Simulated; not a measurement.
# Mg2Ge (Fm-3m): mode 4 T1u against volume, fitted and tested on a withheld row

The database entry behind the starting cell differs from later determinations by our own check (0.1 to 0.3 % short, probably kX units), so it need not match the best structure at ambient conditions.

System: Mg2Ge (Fm-3m), 2 Mg and 1 Ge in the cell. From the study “Phonons of Mg2Ge (Fm-3m) against volume”.

Method: DFT LDA, scalar-relativistic, plane waves, PAW; PAW set soft_1. Settings shared by all rows: cutoff 420 eV, Gaussian occupations, smearing width 0.01 eV. At volume ratio 0.9, 0.92 and 0.94 the gap on the mesh is under 0.05 eV, where mesh and smearing no longer suit, so these members are left out. These are harmonic frequencies at zero temperature: anharmonic shifts, linewidths and thermal expansion are left out. The PAW files were made for PBE; the program adapts parts of them to the functional of the run, but their partial waves stay those of PBE, an approximation that was not tested in this session. Only the zone centre was solved, so an instability at another wavevector cannot show here.

Each mode is tracked from rest by its pattern, and modes that stay within 0.3 cm⁻¹ of each other stand once; members with a gap under 0.05 eV are left out; shape and atoms are relaxed in each cell where symmetry leaves them free; all runs use 12×12×12 k points and Gaussian smearing of 0.01 eV.

The table, with one value held back:

| volume (Å³/atom) | mode 4 T1u (cm⁻¹) |
| --- | --- |
| 19.876 | 238.26 |
| 20.29 | 229.91 |
| 20.497 | 225.83 |
| 20.704 | 221.81 |
| 21.119 | 213.93 |
| 21.533 | ? |
| 21.947 | 198.79 |

Fit the rows given and predict the mode 4 T1u at volume = 21.533 Å³/atom.

**Law.** A mode obeys ln ω = const − γ ln V where its Grüneisen parameter γ is constant; over this range γ drifts, so a parabola in u = ln(V/20.704) is fitted. In symbols, ln ω = c0 + c1 u + c2 u², with mode 4 T1u in cm⁻¹.

**Fit.** Least squares on 6 rows gives c0 = 5.4018, c1 = -1.8049 and c2 = -1.2849.

```
volume (Å³/atom)    ln ω  computed      fit  computed − fit
          19.876  5.4734    238.26  238.251           0.009
           20.29  5.4377    229.91  229.920          -0.010
          20.497  5.4198    225.83  225.835          -0.005
          20.704  5.4018    221.81  221.805           0.005
          21.119  5.3656    213.93  213.892           0.038
          21.947  5.2922    198.79  198.780           0.010
```

At u = 0 the slope gives γ = −c1 = 1.8, and γ changes by −2 c2 = 2.57 per unit of ln V.

**Prediction.** At volume = 21.533 Å³/atom, the fit gives ln ω = 5.3290, so the law predicts 206.223 cm⁻¹. The computed value is 206.26 cm⁻¹, 0.037 above the prediction (under 0.1 % of it). The row lies between fitted rows, so this is an interpolation.

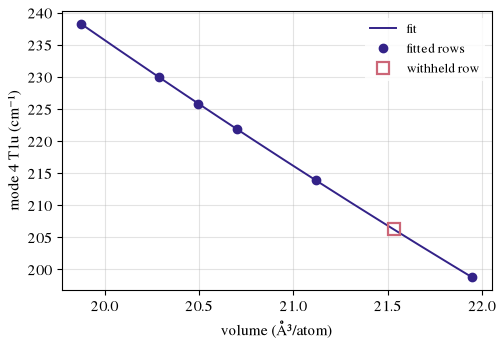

The rows, the fitted law and the withheld row.

Wall times in the study that this comes from, which may hold more runs than are used here (LDA, Mg2Ge, 3 atoms, cutoff 420 eV), all on 4 threads of AMD EPYC 7B13 (Zen 3), shared host:

| run | k-mesh | runs | wall time |
| --- | --- | --- | --- |
| cell relaxation | 10×10×10 | 1 | 3.3 s |
| cell relaxation | 12×12×12 | 1 | 3.3 s |
| DFPT phonons | 12×12×12 | 7 | 11 to 12 s each |
| SCF | 12×12×12 | 6 | 1.2 to 1.4 s each |

[Logs are printed without paths, hosts, clocks, repeated set-up lines and the standing remarks that a program may print on its own settings, such as how far it seeks lower states.]

[Hosts, paths, dates, database ids (printed as entryN), source tags and the programs' standing remarks are cut or masked in the printed files.]
